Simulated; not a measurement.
## LiF (Griceite, Fm-3m): zone-centre modes under pressure

Wanted: Grüneisen parameters and pressure coefficients of the modes of LiF (Griceite, Fm-3m).

Method: DFT PBE, scalar-relativistic, plane waves, PAW; PAW set soft_1.

### Step 1. The starting structure

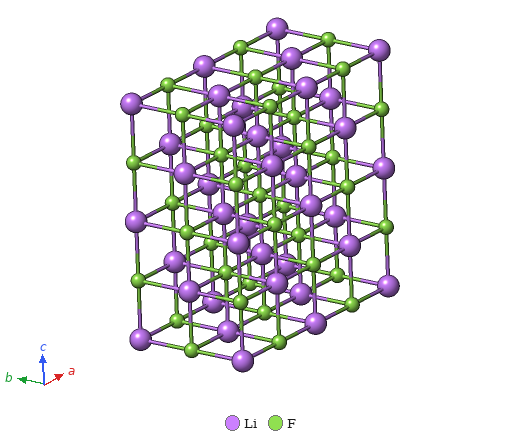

The cell as given, from a free direction (lithium purple, fluorine green). 2×1×2 cells are drawn. This picture shows the conventional cell, with its axes. Some periodic images of atoms are drawn too.

### Step 2. Bringing the structure to rest

Harmonic phonons are second derivatives at a point where the forces vanish, and they are wanted at zero stress, so atoms and cell are relaxed first.

input.yaml reads:

```yaml
crystal:
  lattice:
    - [0.0, 2.014, 2.014]
    - [2.014, 0.0, 2.014]
    - [2.014, 2.014, 0.0]
  atoms:
    - { symbol: Li, position: [0.0, 0.0, 0.0] }
    - { symbol: F, position: [0.5, 0.5, 0.5] }
kpoints:
  mp_grid: { grid: [10, 10, 10] }
hamiltonian:
  xc: pbe
  pseudopotentials: { kind: paw, paw: { folder: soft_1 } }
scf:
  occupations: { method: gaussian, width: 0.02 }
output:
  forces: true
  stress: true
  eigenvalues: true
relax:
  adjacent_minimum: "off"
  f_tol: 0.005
  max_steps: 80
  cell: { stress_tol: 0.05 }
```

The run is started by

```
dft run input.yaml --threads 4 --pin off --max-ram 10240MiB --backend cpu --events-out ev --progress --plain --runs-dir out
```

Numbers of over 12 decimals in the logs are rounded to 6 here.

The log of the run:

```text
Engine: dft, x86_64-unknown-linux-gnu
Pseudopotentials: kind: paw
Pseudopotential: Li, paw, valence charge 3, recommended cutoff 420 eV (normal), soft_1/Li.paw
Pseudopotential: F, paw, valence charge 7, recommended cutoff 420 eV (normal), soft_1/F.paw
Functional definition: PBE
  parameter kappa = 0.804
  parameter beta = 0.066725
  exchange = pbe_x(kappa = kappa, mu = beta*pi^2/3)
  correlation = pbe_c(beta = beta)
Crystal: 2 atoms, lattice volume = 16.338 Å³
Basis set: ecut = 420 eV, 331 PW (Γ), exchange–correlation on 40×40×40 points (8 copies of the dense FFT grid, shifted against one another)
Bands: 9, of which v1, the nominal top of the filled ones, is band 5 counted from 1 (4 counted from 0)
Symmetry: 48 space group operations
Space group: Fm-3m (ITA 225), of the structure as read, at distance tolerance 2.5e-5 Å
k-points: 47 of 1000
Non-local potential: Li, projectors of the file, l = 0: 3, l = 1: 2, l = 2: 1
Non-local potential: F, projectors of the file, l = 0: 2, l = 1: 2, l = 2: 1
PAW form: soft (Blöchl's): semilocal exchange-correlation on the pseudo side does not see the compensation charge
PAW one-centre angular grid: Li, 110 points (default); XC on 96 Gauss nodes
PAW one-centre angular grid: F, 110 points (default); XC on 64 Gauss nodes
Initial density: superposition of atomic densities (chi_scale 0.1, normalization cell, long waves kept (reshape's long-wave potential 0.00 eV rms))
Initial wavefunctions: pseudopotential atomic-orbital guess
Functional: x = pbe(κ = 0.804, μ = 0.219515), c = pbe(β = 0.066725)
SCF iter   1: F=—  HF=-1016.038137 eV  |F-HF|=—  |Δ(HF+E_count)|=         —  Δρ=5.91e-2  dr2=2.99e-1  ethr=3.10e-3  ⟨swp⟩=5.4  Hψ=2604  notcnv=0
preconditioner: auto → none  [insulator: Δε(μ)=8.253 eV  Ē_g=21.871 eV  σ=0.020 eV  W_gap=1.00  n_scr=0 (ndim 8)  ℏωp=26.0 eV  f_vac=0.000  D(μ)=0.00/eV (n_scr^D=0)  ε∞_Penn≈2.4]
SCF iter   2: F=—  HF=-1016.138342 eV  |F-HF|=—  |Δ(HF+E_count)|=   1.00e-1  Δρ=3.12e-2  dr2=7.82e-2  ethr=2.99e-3  ⟨swp⟩=2.0  Hψ=987  notcnv=0
SCF iter   3: F=—  HF=-1016.177857 eV  |F-HF|=—  |Δ(HF+E_count)|=   3.95e-2  Δρ=1.76e-2  dr2=2.52e-2  ethr=7.82e-4  ⟨swp⟩=2.0  Hψ=798  notcnv=0
SCF iter   4: F=—  HF=-1016.173087 eV  |F-HF|=—  |Δ(HF+E_count)|=   4.77e-3  Δρ=1.24e-3  dr2=1.53e-4  ethr=2.52e-4  ⟨swp⟩=2.4  Hψ=741  notcnv=0
SCF iter   5: F=—  HF=-1016.173259 eV  |F-HF|=—  |Δ(HF+E_count)|=   1.72e-4  Δρ=8.03e-5  dr2=3.38e-7  ethr=1.53e-6  ⟨swp⟩=2.6  Hψ=808  notcnv=0
SCF iter   6: F=—  HF=-1016.173209 eV  |F-HF|=—  |Δ(HF+E_count)|=   4.99e-5  Δρ=1.31e-5  dr2=1.31e-8  ethr=1.00e-9  ⟨swp⟩=5.0  Hψ=2048  notcnv=0
SCF iter   7: F=-1016.173209 eV  HF=-1016.173209 eV  |F-HF|=7.92e-10  |Δ(HF+E_count)|=   1.88e-8  Δρ=2.34e-6  dr2=2.89e-10  ethr=1.31e-10  ⟨swp⟩=1.1  Hψ=1317  notcnv=0
SCF 1 converged in 7 iterations: F = -1016.173209 eV  dr2 = 2.89e-10
  greatest PAW one-centre occupation: 1.000 electrons in one spin orbital (limit 2), on the Li atom at site 0 (counted from 0), in its partial waves of l = 0
relax step   1: F+E_penalty+E_count = -1016.17320871 eV  Δ(F+E_penalty+E_count) = +0.000e0 eV  max|allowed force component| = 9.348e-29 eV/Å  Δτ_max = 0.0000 Å  P = +2.071 GPa  Ω = 16.338 Å³  (7 SCF iters, dr2 threshold 1.00e-7 eV, accepted)
Crystal: 2 atoms, lattice volume = 16.483 Å³
Initial density: handed on by an earlier stage of this run
Initial wavefunctions: those handed on with the density
iter 1 solved again at ethr=2.72e-7 eV; its pass at ethr=3.10e-3 eV (dr2=2.72e-5 eV) is discarded
SCF iter   1: F=—  HF=-1016.174463 eV  |F-HF|=—  |Δ(HF+E_count)|=         —  Δρ=6.10e-4  dr2=2.57e-5  ethr=2.72e-7  ⟨swp⟩=2.0  Hψ=3398  notcnv=0
preconditioner: auto → none  [insulator: Δε(μ)=9.020 eV  Ē_g=22.601 eV  σ=0.020 eV  W_gap=1.00  n_scr=0 (ndim 8)  ℏωp=25.9 eV  f_vac=0.000  D(μ)=0.00/eV (n_scr^D=0)  ε∞_Penn≈2.3]
SCF iter   2: F=—  HF=-1016.174405 eV  |F-HF|=—  |Δ(HF+E_count)|=   5.79e-5  Δρ=1.87e-4  dr2=3.66e-6  ethr=2.57e-7  ⟨swp⟩=2.0  Hψ=564  notcnv=0
SCF iter   3: F=—  HF=-1016.174405 eV  |F-HF|=—  |Δ(HF+E_count)|=   5.92e-7  Δρ=1.15e-4  dr2=9.86e-7  ethr=3.66e-8  ⟨swp⟩=2.0  Hψ=545  notcnv=0
SCF iter   4: F=-1016.174405 eV  HF=-1016.174405 eV  |F-HF|=1.65e-8  |Δ(HF+E_count)|=   9.69e-8  Δρ=1.09e-5  dr2=9.31e-9  ethr=2.00e-9  ⟨swp⟩=2.1  Hψ=1400  notcnv=0
SCF 2 converged in 4 iterations: F = -1016.174405 eV  dr2 = 9.31e-9
relax step   2: F+E_penalty+E_count = -1016.17440491 eV  Δ(F+E_penalty+E_count) = -1.196e-3 eV  max|allowed force component| = 4.266e-29 eV/Å  Δτ_max = 0.0000 Å  P = +1.369 GPa  Ω = 16.483 Å³  energy of the carried Pulay correction = -3.494e-4 eV  (4 SCF iters, dr2 threshold 2.00e-7 eV, accepted)
Crystal: 2 atoms, lattice volume = 16.771 Å³
iter 1 solved again at ethr=1.01e-6 eV; its pass at ethr=3.10e-3 eV (dr2=1.01e-4 eV) is discarded
SCF iter   1: F=—  HF=-1016.175043 eV  |F-HF|=—  |Δ(HF+E_count)|=         —  Δρ=1.19e-3  dr2=9.78e-5  ethr=1.01e-6  ⟨swp⟩=2.0  Hψ=3403  notcnv=0
preconditioner: auto → none  [insulator: Δε(μ)=8.872 eV  Ē_g=22.417 eV  σ=0.020 eV  W_gap=1.00  n_scr=0 (ndim 8)  ℏωp=25.6 eV  f_vac=0.000  D(μ)=0.00/eV (n_scr^D=0)  ε∞_Penn≈2.3]
SCF iter   2: F=—  HF=-1016.174966 eV  |F-HF|=—  |Δ(HF+E_count)|=   7.72e-5  Δρ=3.71e-4  dr2=1.44e-5  ethr=9.78e-7  ⟨swp⟩=2.0  Hψ=564  notcnv=0
SCF iter   3: F=—  HF=-1016.174964 eV  |F-HF|=—  |Δ(HF+E_count)|=   1.98e-6  Δρ=2.28e-4  dr2=3.93e-6  ethr=1.44e-7  ⟨swp⟩=2.0  Hψ=542  notcnv=0
SCF iter   4: F=-1016.174965 eV  HF=-1016.174965 eV  |F-HF|=6.81e-8  |Δ(HF+E_count)|=   4.50e-7  Δρ=2.16e-5  dr2=3.83e-8  ethr=2.00e-9  ⟨swp⟩=2.3  Hψ=1546  notcnv=0
SCF 3 converged in 4 iterations: F = -1016.174965 eV  dr2 = 3.83e-8
relax step   3: F+E_penalty+E_count = -1016.17496462 eV  Δ(F+E_penalty+E_count) = -5.597e-4 eV  max|allowed force component| = 7.424e-30 eV/Å  Δτ_max = 0.0000 Å  P = +0.035 GPa  Ω = 16.771 Å³  energy of the carried Pulay correction = -1.040e-3 eV  (4 SCF iters, dr2 threshold 2.00e-7 eV, accepted)
[...]
relax step   4: F+E_penalty+E_count = -1016.17610424 eV  Δ(F+E_penalty+E_count) = -1.140e-3 eV  max|allowed force component| = 1.218e-29 eV/Å  Δτ_max = 0.0000 Å  P = +0.198 GPa  Ω = 16.771 Å³  stress off target by 1.98e-1 GPa  SCF on the basis re-selected at this cell (its energy is not comparable with the rows above)  (5 SCF iters)
[...]
relax step   5: F+E_penalty+E_count = -1016.17602572 eV  Δ(F+E_penalty+E_count) = +7.852e-5 eV  max|allowed force component| = 1.003e-29 eV/Å  Δτ_max = 0.0000 Å  P = +0.019 GPa  Ω = 16.815 Å³  energy of the carried Pulay correction = -1.075e-4 eV  (3 SCF iters, dr2 threshold 9.77e-8 eV, accepted)
iter 1 solved again at ethr=4.89e-6 eV; its pass at ethr=3.10e-3 eV (dr2=4.89e-4 eV) is discarded
SCF iter   1: F=—  HF=-1016.176264 eV  |F-HF|=—  |Δ(HF+E_count)|=         —  Δρ=2.90e-5  dr2=5.95e-8  ethr=4.89e-6  ⟨swp⟩=1.9  Hψ=3471  notcnv=0
eigensolver tolerance schedule: the retry pair's looser diagonalisation over-reported the residual by 8211.84 of it (diagonalisation noise at an unbounded share of the residual, at the tolerance the schedule requests for it); recorded, not acted on — ethr = c·dr2/N_el stays at c = 1.0e-1
preconditioner: auto → none  [insulator: Δε(μ)=8.844 eV  Ē_g=22.384 eV  σ=0.020 eV  W_gap=1.00  n_scr=0 (ndim 8)  ℏωp=25.6 eV  f_vac=0.000  D(μ)=0.00/eV (n_scr^D=0)  ε∞_Penn≈2.3]
SCF iter   2: F=—  HF=-1016.176213 eV  |F-HF|=—  |Δ(HF+E_count)|=   5.16e-5  Δρ=1.57e-5  dr2=1.46e-8  ethr=5.95e-10  ⟨swp⟩=2.0  Hψ=658  notcnv=0
SCF iter   3: F=—  HF=-1016.176213 eV  |F-HF|=—  |Δ(HF+E_count)|=   2.25e-8  Δρ=4.18e-6  dr2=1.64e-9  ethr=1.46e-10  ⟨swp⟩=2.6  Hψ=661  notcnv=0
SCF iter   4: F=—  HF=-1016.176213 eV  |F-HF|=—  |Δ(HF+E_count)|=  2.24e-10  Δρ=1.34e-6  dr2=1.46e-10  ethr=1.64e-11  ⟨swp⟩=2.0  Hψ=596  notcnv=0
SCF iter   5: F=-1016.176213 eV  HF=-1016.176213 eV  |F-HF|=3.09e-11  |Δ(HF+E_count)|=  6.03e-12  Δρ=4.17e-7  dr2=5.75e-12  ethr=1.00e-12  ⟨swp⟩=5.0  Hψ=1413  notcnv=0
SCF 6 converged in 5 iterations: F = -1016.176213 eV  dr2 = 5.75e-12
relax step   6: F+E_penalty+E_count = -1016.17621259 eV  Δ(F+E_penalty+E_count) = -1.869e-4 eV  max|allowed force component| = 9.606e-30 eV/Å  Δτ_max = 0.0000 Å  P = +0.024 GPa  Ω = 16.815 Å³  stress off target by 2.37e-2 GPa  SCF on the basis re-selected at this cell (its energy is not comparable with the rows above)  (5 SCF iters)
basis re-selected at this cell: Δ(F+E_penalty+E_count) = -1.869e-4 eV, ΔP = +0.005 GPa vs the last step (what re-selecting the basis moved, of the pressure what is left beyond the Pulay correction that the steps carried, after the strain that the cell walked since its last selection, with what the two solves' SCF thresholds leave and, on support functions, any second-order correction that the steps lacked; it is no m [...]
SCF converged after 5 iterations
Free energy (F): -1016.176213 eV
Harris-Foulkes:  -1016.176213 eV  (|F-HF|=3.09e-11)
Internal energy: -1016.176213 eV  (E = F + TS)
E sigma→0 (E₀):  -1016.176213 eV
Fermi energy:    5.157552 eV
--- Per-component energies (eV) ---
  E_band       = -120.087394
  E_kinetic    = 215.875993
  E_local      = -661.830206  (includes V_loc(G=0)·N_el)
  E_nonlocal   = 67.633997
  E_hartree    = 230.366419
  E_xc         = -87.136963
  E_vxc        = -111.834319  (∫ρ·V_xc dr)
  E_paw        = -229.266344  (= ΣΔE_a)
  E_vpaw       = -90.666716  (= ΣTr[D̂ρ^β])
  E_aug_tail   = 0.001049  (compensation charges beyond the density's cutoff)
  E_ewald      = -551.820158
  E_smearing   = -0.000000  (= −TS)
  E_closure    = -0.000000  (closes the sum)
  Σ components = -1016.176213   (vs F -1016.176213, Δ=0.00e0)
--- Forces (eV/Å), atoms counted from 1 ---
  atom   1  Li    -0.00000000    -0.00000000    -0.00000000
  atom   2  F      0.00000000     0.00000000    -0.00000000
  max |Σ_I F_I| component: 1.87e-29 eV/Å
--- Stress (GPa, compression-positive) ---
        0.023700      -0.000000      -0.000000
       -0.000000       0.023700      -0.000000
       -0.000000       0.000000       0.023700
  P = ⅓ Tr σ = 0.0237 GPa (0.237 kbar)
--- Band table (eV; the first three rows and the last of 47) ---
  k-point 0: bands = ["-40.2235", "-19.1515", "0.7355", "0.7355", "0.7355", "9.5796", "24.3175", "24.3175", "24.3175"]
  k-point 1: bands = ["-40.2186", "-19.1147", "0.4565", "0.7138", "0.7138", "9.8731", "21.7485", "23.1273", "23.1273"]
  k-point 2: bands = ["-40.2057", "-19.0163", "-0.2101", "0.6584", "0.6584", "10.5353", "19.3108", "21.6760", "21.6760"]
  k-point 46: bands = ["-40.1578", "-18.5192", "-1.5358", "-0.9458", "-0.0491", "15.4387", "15.7888", "17.9046", "19.7192"]
--- Relaxed structure (4 steps of the walk, 4 accepted, 2 SCFs on fresh bases) ---
  F+E_penalty+E_count = -1016.17621259 eV   max|allowed force component| = 9.606e-30 eV/Å   (the final SCF, on the basis selected at the relaxed cell)
  cell:  # Å, volume = 16.8145 Å³
    - [0, 2.033378, 2.033378]
    - [2.033378, 0, 2.033378]
    - [2.033378, 2.033378, 0]
  atoms:
    - { symbol: Li, position: [0, 0, 0] }
    - { symbol: F, position: [0.5, 0.5, 0.5] }
```

Run time: 1.6 s. Hardware: 4 threads of Intel Xeon Platinum 8375C at 2.90GHz (Ice Lake), shared host; peak memory 0.33 GiB.

Relaxation path:

```tsv
step	energy less that of the first step (eV)	largest force component (eV/Å)	pressure (GPa)	volume (Å³)
1	0.0000	0.0000	2.07	16.34
2	-0.0012	0.0000	1.37	16.48
3	-0.0018	0.0000	0.04	16.77
4*	-0.0029	0.0000	0.20	16.77
5	-0.0028	0.0000	0.02	16.81
6*	-0.0030	0.0000	0.02	16.81
```

Relaxation steps marked * repeat the geometry before them on a plane-wave basis chosen anew for their cell, so energy and pressure can jump there.

Forces are held to the 48 operations that the run works with; a distortion that breaks them can't arise in this run.

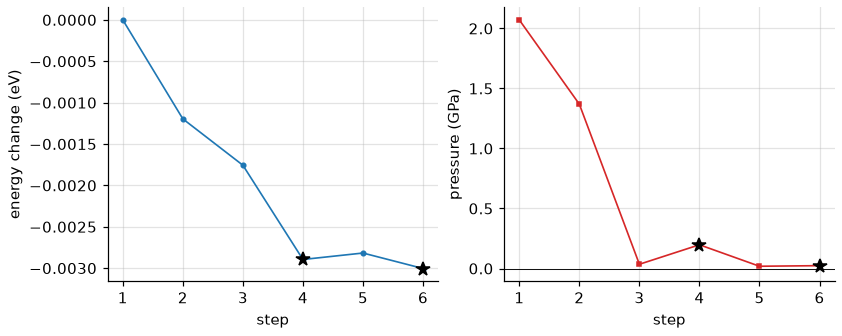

Energy and pressure along the relaxation. Stars mark steps on a basis chosen anew.

```tsv
conventional cell, symmetrised	before	after	change
a (Å)	4.028	4.067	+1.0 %
b (Å)	4.028	4.067	+1.0 %
c (Å)	4.028	4.067	+1.0 %
volume (Å³/atom)	8.17	8.41	+2.9 %
```

Final coordinates:

```cif
data_structure
_symmetry_space_group_name_H-M 'P 1'
_symmetry_Int_Tables_number 1
_cell_length_a 2.8756
_cell_length_b 2.8756
_cell_length_c 2.8756
_cell_angle_alpha 60.000
_cell_angle_beta 60.000
_cell_angle_gamma 60.000
_cell_volume 16.81
loop_
_atom_site_label
_atom_site_type_symbol
_atom_site_fract_x
_atom_site_fract_y
_atom_site_fract_z
_atom_site_occupancy
Li1 Li 0.00000 0.00000 0.00000 1
F2 F 0.50000 0.50000 0.50000 1
```

Numbers from this step:

| Property | Result |
| --- | --- |
| pressure | 0.02370 GPa |
| gap on the k-mesh | 8.844 eV |
| volume per atom | 8.407 Å³ |

In this step the volume went from 8.17 to 8.41 Å³/atom.

### Step 3. Tight relaxation

Phonons need small forces and stress, so the relaxation is finished with tight tolerances on 12×12×12 k points.

input.yaml, the sections that differ from step 2:

```yaml
crystal:
  lattice:
    - [0.0, 2.0333783958, 2.0333783958]
    - [2.0333783958, 0.0, 2.0333783958]
    - [2.0333783958, 2.0333783958, 0.0]
  atoms:
    - { symbol: Li, position: [0.0, 0.0, 0.0] }
    - { symbol: F, position: [0.5, 0.5, 0.5] }
kpoints:
  mp_grid: { grid: [12, 12, 12] }
scf:
  occupations: { method: fixed }
relax:
  adjacent_minimum: "off"
  f_tol: 0.001
  max_steps: 60
  cell: { stress_tol: 0.01 }
# hamiltonian, output: as in step 2
```

The log of the run:

```text
[...]
Crystal: 2 atoms, lattice volume = 16.815 Å³
Basis set: ecut = 420 eV, 331 PW (Γ), exchange–correlation on 40×40×40 points (8 copies of the dense FFT grid, shifted against one another)
Bands: 9, of which v1, the nominal top of the filled ones, is band 5 counted from 1 (4 counted from 0)
Symmetry: 48 space group operations
[...]
k-points: 72 of 1728
[...]
-0.000000       0.000000       0.002525
  P = ⅓ Tr σ = 0.0025 GPa (0.025 kbar)
--- Band table (eV; the first three rows and the last of 72) ---
[...]
--- Relaxed structure (3 steps of the walk, 3 accepted, 1 SCFs on fresh bases) ---
[...]
cell:  # Å, volume = 16.8202 Å³
    - [0, 2.033609, 2.033609]
    - [2.033609, 0, 2.033609]
    - [2.033609, 2.033609, 0]
  atoms:
    - { symbol: Li, position: [0, 0, 0] }
    - { symbol: F, position: [0.5, 0.5, 0.5] }
[key lines of the parts left out:]
SCF converged after 6 iterations
Free energy (F): -1016.176277 eV
Fermi energy:    0.733192 eV
```

Wall time 1.2 s (4 threads); peak memory 0.34 GiB.

Little changed from the start: no atom moved by 0.005 Å and no cell edge by 0.1 %.

This step gave:

| Property | Result |
| --- | --- |
| pressure | 0.002525 GPa |
| gap on the k-mesh | 8.841 eV |
| volume per atom | 8.410 Å³ |

The forces vanish by symmetry and the pressure is 0.003 GPa, within the tolerances set. The cell now holds 8.41 Å³/atom.

[end of part 1 of 3]

[Logs are printed without paths, hosts, clocks, repeated set-up lines and the standing remarks that a program may print on its own settings, such as how far it seeks lower states.]

[Hosts, paths, dates, database ids (printed as entryN), source tags and the programs' standing remarks are cut or masked in the printed files.]
